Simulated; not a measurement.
**Run report: MgO, single-point calculation**

System: MgO (4 atoms in the cell).
Method: DFT, PBEsol, paw_fr, spin-orbit coupling.

The structure derives from a Materials Project entry. Figures and captions count atoms from 1; the log counts them from 0 in places.

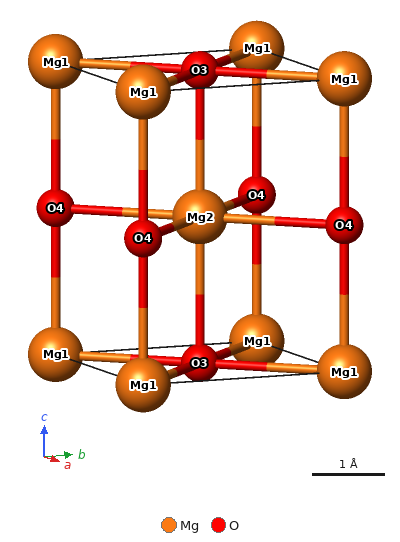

**Figure 1.** The structure as given in the input (ball-and-stick view of the cell of the calculation, seen slightly off an axis; atoms are numbered from 1 in the order of the input). Near neighbours in the crystal (not all of them lie inside the picture): Mg has 6 O at 2.07 to 2.17 Å; O has 6 Mg at 2.07 to 2.17 Å.

### Input
```yaml
crystal:
  lattice:
    - [2.165266982, 2.165266982, 0.0]
    - [-2.165266982, 2.165266982, 0.0]
    - [0.0, 0.0, 4.1333496661]
  atoms:
    - { symbol: Mg, position: [0.0, 0.0, 0.0] }
    - { symbol: Mg, position: [0.5, 0.5, 0.5] }
    - { symbol: O, position: [0.5, 0.5, 0.0] }
    - { symbol: O, position: [0.0, 0.0, 0.5] }
kpoints:
  mp_grid: { grid: [8, 8, 6] }
hamiltonian:
  xc: pbesol
  pseudopotentials: { kind: paw_fr }
scf:
  occupations: { method: gaussian, width: 0.02 }
output:
  forces: true
  eigenvalues: true
  stress: true
magnetization:
  noncollinear: true
  spin_orbit: true
accuracy: low
```

Hardware: 1 thread of Arm Neoverse V1, 24 GiB of memory available, shared host.

Launch command:
```bash
dft run input.yaml --threads 1 --pin off --max-ram 2560MiB --backend cpu --events-out ev --progress --plain --runs-dir out
```

### The program's output
```
Engine: dft, aarch64-unknown-linux-gnu
Pseudopotentials: kind: paw_fr
Pseudopotential: Mg, paw_fr, valence charge 10, recommended cutoff 420 eV (normal), Mg.paw#standard-fr
Pseudopotential: O, paw_fr, valence charge 6, recommended cutoff 420 eV (normal), O.paw#standard-fr
Functional definition: PBEsol
  exchange = pbesol_x
  correlation = pbesol_c
non-collinear run that drives no moment, with spin-orbit: no starting moment large enough to seed its density (crystal.atoms[].spin), no starting occupations that ask for one, no magnetisation constraint and no magnetic field, so the semilocal B_xc is pinned to zero
Crystal: 4 atoms, lattice volume = 38.757 Å³
Basis set: ecut = 420 eV, 757 PW (Γ), exchange–correlation on 48×48×60 points (8 copies of the dense FFT grid, shifted against one another)
Bands: 40, of which v1, the nominal top of the filled ones, is band 32 counted from 1 (31 counted from 0)
Symmetry: 32 space group operations + 32 with time reversal
Magnetic group: BNS 139.532 (UNI 1192), of the structure as read, at distance tolerance 3.4e-5 Å
k-points: 60 of 384
Projection manifold: j_resolved (fully-relativistic pseudo-atomic orbitals)
Non-local potential: Mg, projectors of the file, l = 0: 3, l = 1: 4, l = 2: 2
Non-local potential: O, projectors of the file, l = 0: 2, l = 1: 4, l = 2: 2
PAW form: soft (Blöchl's): semilocal exchange-correlation on the pseudo side does not see the compensation charge
PAW frozen core: Mg, regenerated for the run's functional, and the local potential with it (the file was generated under x = pbe(κ = 0.804, μ = 0.2195149727645171), c = pbe(β = 0.06672455060314922))
PAW frozen core: O, regenerated for the run's functional, and the local potential with it (the file was generated under x = pbe(κ = 0.804, μ = 0.2195149727645171), c = pbe(β = 0.06672455060314922))
PAW one-centre angular grid: Mg, 110 points (default); XC on 96 Gauss nodes
PAW one-centre angular grid: O, 110 points (default); XC on 64 Gauss nodes
Initial density: superposition of atomic densities (chi_scale 0.1, normalization cell, long waves kept (reshape's long-wave potential 0.00 eV rms))
Initial wavefunctions: pseudopotential atomic-orbital guess
Functional: x = pbesol(κ = 0.804, μ = 0.12345679012345678), c = pbesol(β = 0.046)
SCF iter   1: F=—  HF=-4951.904400 eV  |F-HF|=—  |Δ(HF+E_count)|=         —  Δρ=7.21e-2  dr2=1.01e0  dr2_m=0.00e0 (ungated)  ethr=3.10e-3  |M|=0.00e0 ∫|m|=0.00e0 μB  |m|>n=0.0e0 m-floor=0.0e0 τ_xc=0.0e0  β_m=0.30  ⟨swp⟩=8.8  Hψ=6300  notcnv=0
preconditioner: auto → none  [insulator: Δε(μ)=3.862 eV  Ē_g=15.246 eV  σ=0.020 eV  W_gap=1.00  n_scr=14 (ndim 8)  ℏωp=23.9 eV  f_vac=0.000  D(μ)=0.00/eV (n_scr^D=0)  ε∞_Penn≈3.4]
SCF iter   2: F=—  HF=-4951.753320 eV  |F-HF|=—  |Δ(HF+E_count)|=   1.51e-1  Δρ=4.43e-2  dr2=4.01e-1  dr2_m=0.00e0 (ungated)  ethr=3.10e-3  |M|=0.00e0 ∫|m|=0.00e0 μB  |m|>n=0.0e0 m-floor=0.0e0 τ_xc=0.0e0  β_m=0.53  ⟨swp⟩=2.0  Hψ=1571  notcnv=0  defer=192
SCF iter   3: F=—  HF=-4951.768514 eV  |F-HF|=—  |Δ(HF+E_count)|=   1.52e-2  Δρ=1.10e-2  dr2=2.14e-2  dr2_m=0.00e0 (ungated)  ethr=1.25e-3  |M|=0.00e0 ∫|m|=0.00e0 μB  |m|>n=0.0e0 m-floor=0.0e0 τ_xc=0.0e0  β_m=0.51  ⟨swp⟩=2.0  Hψ=2084  notcnv=0  defer=198
SCF iter   4: F=—  HF=-4951.770221 eV  |F-HF|=—  |Δ(HF+E_count)|=   1.71e-3  Δρ=2.60e-3  dr2=2.21e-3  dr2_m=0.00e0 (ungated)  ethr=6.67e-5  |M|=0.00e0 ∫|m|=0.00e0 μB  |m|>n=0.0e0 m-floor=0.0e0 τ_xc=0.0e0  β_m=0.56  ⟨swp⟩=2.2  Hψ=1656  notcnv=0  defer=198
SCF iter   5: F=—  HF=-4951.770922 eV  |F-HF|=—  |Δ(HF+E_count)|=   7.01e-4  Δρ=4.57e-4  dr2=4.12e-5  dr2_m=0.00e0 (ungated)  ethr=6.91e-6  |M|=0.00e0 ∫|m|=0.00e0 μB  |m|>n=0.0e0 m-floor=0.0e0 τ_xc=0.0e0  β_m=0.77  ⟨swp⟩=2.0  Hψ=2182  notcnv=0  defer=198
SCF iter   6: F=—  HF=-4951.770980 eV  |F-HF|=—  |Δ(HF+E_count)|=   5.80e-5  Δρ=7.19e-5  dr2=1.03e-6  dr2_m=0.00e0 (ungated)  ethr=1.29e-7  |M|=0.00e0 ∫|m|=0.00e0 μB  |m|>n=0.0e0 m-floor=0.0e0 τ_xc=0.0e0  β_m=0.88  ⟨swp⟩=2.5  Hψ=2184  notcnv=0  defer=198
SCF iter   7: F=-4951.770981 eV  HF=-4951.770981 eV  |F-HF|=6.01e-9  |Δ(HF+E_count)|=   1.55e-6  Δρ=5.27e-6  dr2=4.58e-9  dr2_m=0.00e0 (ungated)  ethr=3.13e-10  |M|=0.00e0 ∫|m|=0.00e0 μB  |m|>n=0.0e0 m-floor=0.0e0 τ_xc=0.0e0  ⟨swp⟩=9.0  Hψ=5330  notcnv=0
SCF 1 converged in 7 iterations: F = -4951.770981 eV  dr2 = 4.58e-9
  greatest PAW one-centre occupation: 1.000 electrons in one spin orbital (limit 2), on the Mg atom at site 1 (counted from 0), in its partial waves of l = 0
SCF converged after 7 iterations
Magnetization: |M| = 0.0000 μB,  M = (+0.0000, +0.0000, +0.0000) μB
Absolute magnetization: 0.0000 μB (∫|m|)
  site 0: m = (+0.0000, +0.0000, +0.0000) μB, |m| = 0.0000 μB  (R = 0.85 Å)
  site 1: m = (+0.0000, +0.0000, +0.0000) μB, |m| = 0.0000 μB  (R = 0.85 Å)
  site 2: m = (+0.0000, +0.0000, +0.0000) μB, |m| = 0.0000 μB  (R = 0.85 Å)
  site 3: m = (+0.0000, +0.0000, +0.0000) μB, |m| = 0.0000 μB  (R = 0.85 Å)
Free energy (F): -4951.770981 eV
Harris-Foulkes:  -4951.770981 eV  (|F-HF|=6.01e-9)
Internal energy: -4951.770981 eV  (E = F + TS)
E sigma→0 (E₀):  -4951.770981 eV
Fermi energy:    9.727010 eV
--- Per-component energies (eV) ---
  E_band       = -599.196978
  E_kinetic    = 508.026828
  E_local      = -3251.442354  (includes V_loc(G=0)·N_el)
  E_nonlocal   = 287.336420
  E_hartree    = 1123.341730
  E_xc         = -207.160095
  E_vxc        = -266.892407  (∫ρ·V_xc dr)
  E_paw        = -866.306318  (= ΣΔE_a)
  E_vpaw       = -122.914241  (= ΣTr[D̂ρ^β])
  E_aug_tail   = 0.004971  (compensation charges beyond the density's cutoff)
  E_ewald      = -2545.760627
  E_core_change = 0.188462  (= ΣΔE_core)
  E_smearing   = -0.000000  (= −TS)
  E_closure    = 0.000000  (closes the sum)
  Σ components = -4951.770981   (vs F -4951.770981, Δ=0.00e0)
--- Forces (eV/Å), atoms counted from 1 ---
  atom   1  Mg     0.00000000    -0.00000000     0.00000000
  atom   2  Mg     0.00000000    -0.00000000     0.00000000
  atom   3  O      0.00000000     0.00000000     0.00000000
  atom   4  O      0.00000000     0.00000000     0.00000000
  max |Σ_I F_I| component: 1.19e-28 eV/Å
--- Stress (GPa, compression-positive) ---
       -7.300160      -0.000000      -0.000000
       -0.000000      -7.300160      -0.000000
       -0.000000      -0.000000       1.141398
  P = ⅓ Tr σ = -4.4863 GPa (-44.863 kbar)
--- Band table (eV; the first three rows and the last of 60) ---
  k-point 0: bands = ["-64.4041", "-64.4041", "-64.3931", "-64.3931", "-31.5560", "-31.5560", "-31.5149", "-31.5149", "-31.2743", "-31.2743", "-31.2655", "-31.2655", "-31.2354", "-31.2354", "-31.2187", "-31.2187", "-9.4494", "-9.4494", "-7.9058", "-7.9058", "3.7113", "3.7113", "6.1177", "6.1177", "6.1407", "6.1407", "7.4825", "7.4825", "7.5896", "7.5896", "7.6112", "7.6112", "11.8428", "11.8428", "16.1683", "16.1683", "17.0564", "17.0564", "20.5574", "20.5574"]
  k-point 1: bands = ["-64.4033", "-64.4033", "-64.3938", "-64.3938", "-31.5535", "-31.5535", "-31.5178", "-31.5178", "-31.2712", "-31.2712", "-31.2634", "-31.2634", "-31.2374", "-31.2374", "-31.2231", "-31.2231", "-9.3443", "-9.3443", "-8.0047", "-8.0047", "3.8317", "3.8317", "6.2003", "6.2003", "6.2233", "6.2233", "6.9567", "6.9567", "7.4677", "7.4677", "7.4915", "7.4915", "12.4538", "12.4538", "16.4074", "16.4074", "16.9875", "16.9875", "20.6506", "20.6506"]
  k-point 2: bands = ["-64.4013", "-64.4013", "-64.3958", "-64.3958", "-31.5462", "-31.5462", "-31.5256", "-31.5256", "-31.2621", "-31.2621", "-31.2579", "-31.2579", "-31.2428", "-31.2428", "-31.2344", "-31.2344", "-9.0570", "-9.0570", "-8.2804", "-8.2804", "4.2272", "4.2272", "5.9205", "5.9205", "6.4348", "6.4348", "6.4579", "6.4579", "7.1610", "7.1610", "7.1846", "7.1846", "13.7541", "13.7541", "16.3935", "16.3935", "17.1227", "17.1227", "19.9404", "19.9404"]
  k-point 59: bands = ["-64.3946", "-64.3946", "-64.3946", "-64.3946", "-31.5531", "-31.5531", "-31.5531", "-31.5531", "-31.2782", "-31.2782", "-31.2782", "-31.2782", "-31.2530", "-31.2530", "-31.2530", "-31.2530", "-7.9415", "-7.9415", "-7.9415", "-7.9415", "4.7340", "4.7340", "4.7340", "4.7340", "4.7432", "4.7432", "4.7432", "4.7432", "5.6835", "5.6835", "5.6835", "5.6835", "18.8309", "18.8309", "18.8309", "18.8309", "18.8392", "18.8392", "18.8392", "18.8392"]
```

### Results in brief

| quantity | value |
| --- | --- |
| outcome | converged |
| space group (tolerance 0.01 Å) | I4/mmm (139) |
| electrons treated | 32 |
| free energy | −4951.7710 eV |
| Fermi energy | 9.727 eV |
| gap on the k-point mesh | 4.23 eV |
| net moment of the cell | 0.00 μB |
| integrated absolute moment | 0.00 μB |
| pressure | −4.49 GPa |
| largest force (length of the vector) | under 0.001 eV/Å |
| wall time | 13 s |
| peak memory | 0.4 GiB |

### Notes

Settings chosen away from the usual ones: hamiltonian.pseudopotentials set to {"kind": "paw_fr"}; magnetization set to {"noncollinear": true, "spin_orbit": true}; accuracy set to low; hamiltonian.xc set to pbesol (from r2scan); basis.ecutwfc removed. These settings are looser than, or depart from, a standard set-up, so the numbers are not reference values for this system. The input asks for low accuracy.
